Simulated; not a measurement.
# Neighbours in BeCo, shell by shell

BeCo in the cubic space group Pm3̄m, with a = 2.566 Å. The picture shows the structure after relaxing cell and atoms with PBEsol.

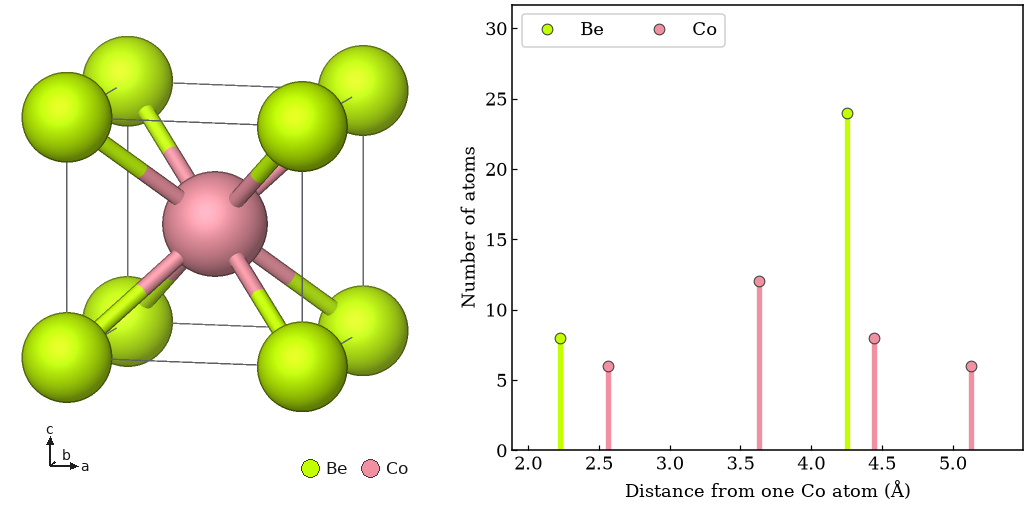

Counting outward from one Co, the atoms come in shells: 8 Be at 2.22 Å, 6 Co at 2.57 Å, 12 Co at 3.63 Å and 24 Be at 4.26 Å. These are the distances at which a pair distribution function of the crystal peaks. The nearest other Co atoms lie 2.57 Å away, 1.15 times as far as the first shell.

| distance (Å) | element | atoms |
| --- | --- | --- |
| 2.222 | Be | 8 |
| 2.566 | Co | 6 |
| 3.629 | Co | 12 |
| 4.255 | Be | 24 |
| 4.444 | Co | 8 |
| 5.132 | Co | 6 |

The run (cell relaxation, PBEsol, spin-polarised, BeCo, 2 atoms, k-mesh 16×16×16, cutoff 420 eV) took 4.6 s on 4 threads of Intel Xeon Platinum 8488C (Sapphire Rapids), shared host.
